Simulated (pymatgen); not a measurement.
# Diffraction lines of SrAuSi₃

SrAuSi₃ (space group I4mm, No. 107), with a = 4.428 Å and c = 9.910 Å (computed by DFT). The X-ray powder pattern was calculated from the crystal structure from 2° to 30° for Mo Kα₁ radiation (0.7093 Å) (kinematic theory, neutral, spherical atoms, B factors of 0.8 to 1.8 Å²). Lines under 1 % of the strongest are left out.

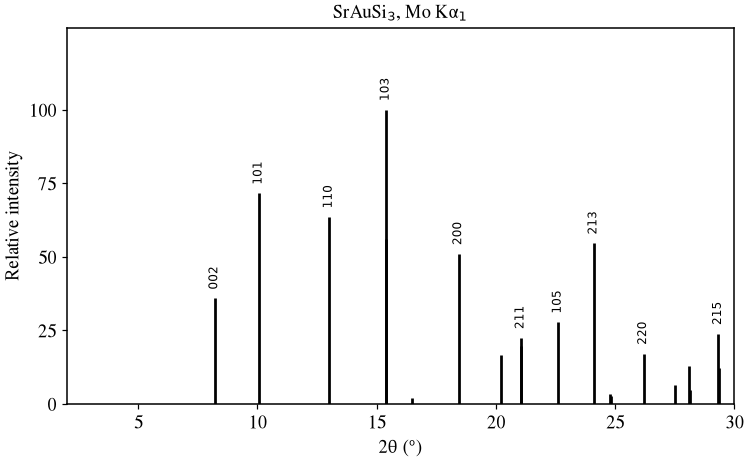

The strongest line is (103) at 2θ = 15.40°, which by Bragg's law belongs to a spacing of 2.648 Å. The next strongest, (101) at 10.07°, reaches 72 % of it. For every line h + k + l is even: the cell is body-centred, and the other reflections cancel. Towards low angles the pattern ends with (002) at 8.21°, from planes 4.955 Å apart. (103) and (112) lie only 0.005° apart near 15.4°, so a laboratory diffractometer would show them as one peak.

The run (pymatgen, X-ray powder pattern, SrSi3Au) took 2.9 s on 1 thread of Arm Neoverse N1, shared host.
